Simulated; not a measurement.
# Formation energy and levels of the substitutional impurity Pd_Be in Be2C (Fm-3m), part 2 of 2

Aim: at which Fermi levels does Pd_Be in Be2C (Fm-3m) change its charge? The model is a cell of 81 host atoms with 1 Be taken out and 1 Pd put in.

Place-levels on PBE runs: charge-transition levels and formation energies with image-charge correction and potential alignment at the atomic sites.

So far. Step 3 (Placing the levels, PBE): Under PBE the gap is 1.17 eV, (+1/0) 0.00 (with band filling), (0/−1) 0.21 eV.

## 4. Placing the levels, LDA

Level of this step: place-levels on LDA runs: charge-transition levels and formation energies with image-charge correction and potential alignment at the atomic sites.

LDA on the same structure is run to see how far the result rests on the functional, though not on the errors that semilocal functionals share; the sampling changes too, to the zone centre alone, so differences hold both changes.

Contents of qm1_M1.lda/input.yaml:

```yaml
crystal:
  checkpoint: "../qm1_M1.relax.run"
  host: checkpoint
total_charge: -1
basis:
  ecutwfc: 420
  xc_grid: 2
hamiltonian:
  xc: lda
kpoints:
  mp_grid: { grid: [1, 1, 1] }
magnetization:
  spin_polarized: true
  initial_magnetization: 1
  spin_locking: { lock_magnetization: hard }
scf:
  occupations: { method: fermi_dirac, width: 0.01 }
  max_iter: 60
output:
  forces: true
  eigenvalues: true
  charged_corrections:
    epsilon: 6.98
    static_epsilon: 14.93
    defect_position: [0.416667, 0.416667, 0.416667]
checkpoint:
  write: "../qm1_M1.lda.run"
  compress: false
  write_wavefunctions: false
  write_every: 100000
```

Run time: 34 s. Hardware: 2 threads of Arm Neoverse N1, shared host; peak memory 0.95 GiB.

Contents of levels.lda.yaml:

```yaml
host:
  run: host.lda.run
states: [qm1_M1.lda.run, q0.lda.run, qp1_M1.lda.run]
geometry_from:
  qm1_M1.lda.run: qm1_M1.relax.run
  q0.lda.run: q0.relax_smeared.run
  qp1_M1.lda.run: qp1_M1.relax.run
chemical_potentials:
  Be:
    energy: -88.236879
    dataset: <sha256 of the dataset>
  Pd:
    energy: -6844.5797
    dataset: "<sha256 of the dataset>"
```

The run is started by

```console
$ dft place-levels levels.lda.yaml -- --threads 2 --pin off --max-ram 3768MiB
```

Numbers of over 12 decimals in the logs are rounded to 6 here.

Log:

```text
(+1/0) 0.207 eV above the valence edge, 0.868 eV under the conduction edge
(0/-1) 0.475 eV above the valence edge, 0.600 eV under the conduction edge
formation energy of charge +1: +3.237 eV with the Fermi level at the valence edge
formation energy of charge 0: +3.444 eV with the Fermi level at the valence edge
formation energy of charge -1: +3.919 eV with the Fermi level at the valence edge
  edges by lda of host.levels_from (<dir>), its mesh sampled to repeats of 9.18 Å (the valence edge -0.000 eV and the conduction edge -1.292 eV from those of the host's own run), gap 1.075 eV; the host is sampled to repeats of 9.18 Å
[... the lines on each state left out ...]
```

The job ended after 2.2 s (2 threads).

Under LDA the gap is 1.08 eV, (+1/0) 0.21, (0/−1) 0.47 eV; the stage before (PBE, at other k-points) gave a gap of 1.17 eV and levels within 0.26 eV of these.

## 5. Placing the levels, PBEsol

PBEsol on the same structure is run to see how far the result rests on the functional, though not on the errors that semilocal functionals share.

qm1_M1.pbesol/input.yaml, as its differences from qm1_M1.lda/input.yaml of step 4:

```diff
@@ -8,3 +8,3 @@
 hamiltonian:
-  xc: lda
+  xc: pbesol
 kpoints:
@@ -26,3 +26,4 @@
 checkpoint:
-  write: "../qm1_M1.lda.run"
+  read: "../qm1_M1.relax.run"
+  write: "../qm1_M1.pbesol.run"
   compress: false
```

It took 27 s on 2 threads; peak memory 0.99 GiB.

Contents of levels.pbesol.yaml:

```yaml
host:
  run: host.pbesol.run
states: [qm1_M1.pbesol.run, q0.pbesol.run, qp1_M1.pbesol.run]
geometry_from:
  qm1_M1.pbesol.run: qm1_M1.relax.run
  q0.pbesol.run: q0.relax_smeared.run
  qp1_M1.pbesol.run: qp1_M1.relax.run
chemical_potentials:
  Be:
    energy: -90.352386
    dataset: <sha256 of the dataset>
  Pd:
    energy: -6906.641786
    dataset: "<sha256 of the dataset>"
```

The run is started by

```console
$ dft place-levels levels.pbesol.yaml -- --threads 2 --pin off --max-ram 3768MiB
```

Log:

```text
(+1/0) 0.212 eV above the valence edge, 0.752 eV under the conduction edge
(0/-1) 0.465 eV above the valence edge, 0.500 eV under the conduction edge
formation energy of charge +1: +3.420 eV with the Fermi level at the valence edge
formation energy of charge 0: +3.633 eV with the Fermi level at the valence edge
formation energy of charge -1: +4.097 eV with the Fermi level at the valence edge
  edges by pbesol of host.levels_from (<dir>), its mesh sampled to repeats of 9.18 Å (the valence edge -0.000 eV and the conduction edge -1.308 eV from those of the host's own run), gap 0.964 eV; the host is sampled to repeats of 9.18 Å
[... the lines on each state left out ...]
```

It took 2.4 s on 2 threads.

Under PBEsol the gap is 0.96 eV, (+1/0) 0.21, (0/−1) 0.46 eV; the stage before (LDA) gave a gap of 1.08 eV and levels within 0.01 eV of these.

## 6. A changed set-up

A choice is tested by changing it alone.

levels.try0.yaml is levels.point.yaml with these lines changed:

```diff
+epsilon: 500.0
+static_epsilon: 500.0
```

The run is started by

```console
$ dft place-levels levels.try0.yaml -- --threads 2 --pin off --max-ram 3768MiB
```

Log:

```text
[...]
(0/-1) 0.102 eV above the valence edge, 1.068 eV under the conduction edge
formation energy of charge +1: +5.844 eV with the Fermi level at the valence edge
formation energy of charge 0: +5.839 eV with the Fermi level at the valence edge
formation energy of charge -1: +5.941 eV with the Fermi level at the valence edge
[...]
[... the lines on each state left out ...]
```

It took 1.1 s on 2 threads of Arm Neoverse N1, shared host.

The change: a very large dielectric constant, which removes the point-charge term and changes the alignment.

Levels in eV above the valence top; the changed ones are not the defect's:

```
           gap (eV)  (+1/0)  (0/−1)
  changed      1.17    0.00    0.10
as set up      1.17    0.00    0.21
```

The largest shift is 0.11 eV, band-filling terms included.

## 7. The ladder

Levels between neighbouring charges, in eV above each run's own valence top:

```
                                             gap (eV)  (+1/0)  (0/−1)  CPU time a state at this stage (restarts are quicker than cold starts)
                    PBE, 2×2×2 shifted mesh      1.17    0.00    0.21                                                                 7.9 min
   LDA on PBE structures, zone centre alone      1.08    0.21    0.47                                                                    53 s
PBEsol on PBE structures, zone centre alone      0.96    0.21    0.46                                                                    47 s
```

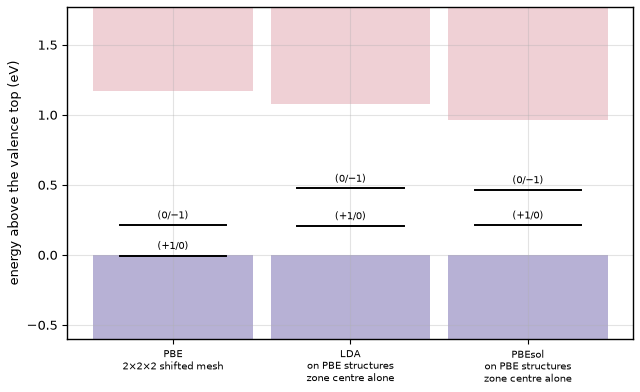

Levels between stable charges at each rung, each against its own band edges (shaded).

## 8. What came out

| Property | Result |
| --- | --- |
| gap of the host | 1.17 eV (PBE) |
| level (plus 1/0) | 0.00 eV below the valence top (-0.19 eV above the valence top without the band-filling term) |
| level (0/minus 1) | 0.21 eV above the valence top |
| lowest of the charges placed, just above the valence top (0.02 eV) | 0 |
| lowest of the charges placed, just below the conduction bottom (0.02 eV) | −1 |
| lowest formation energy at mid-gap of the charges run, elemental references | 5.47 eV |

What this shows: Of the charges placed (−1, 0 and +1), the lowest changes at 0.21 eV (0/−1) above the valence top, in a gap of 1.17 eV. (0/−1) lies nearer to a band edge than the share of the finite-size correction in it (0.28 eV), and that correction holds for a localised charge alone. Charges below −1 were not placed, so these runs say nothing of levels that involve them. States placed: +1 at 1 μB; 0 at 0 μB; −1 at 1 μB. Other spin states or structures, where not listed, weren't placed. The program finds carriers beyond a band edge of the host and adds a band-filling term at charge +1 (-0.18 eV); steps to such a charge show no bound level, and a defect level inside a band would be read the same way. Pd is taken at its element; compounds, which aren't counted here, bound the chemical potentials and would shift these formation energies. Charge 0 ran without spin polarisation alone, with filled and empty levels under 1 eV apart; a triplet, if lower, would move its levels. Limits: PBE makes the gap too small and tends to spread out bound carriers; spin–orbit coupling, which can matter with heavy atoms, is left out; force components of up to 0.70 eV/Å remain in a run at the final settings.

[Logs are printed without paths, hosts, clocks, repeated set-up lines and the standing remarks that a program may print on its own settings, such as how far it seeks lower states.]

[Hosts, paths, dates, database ids (printed as entryN), source tags and the programs' standing remarks are cut or masked in the printed files.]

[Where a table of states has a column of steps, it counts the stored structures, which are thinned; the runs took as many ionic steps or more.]

[A defect's name tells the site on which it was built; relaxed atoms can leave that site.]

[For some hosts the program warned that the k-mesh of the response run may be too coarse for force constants and the static dielectric constant; such warnings are not shown here.]
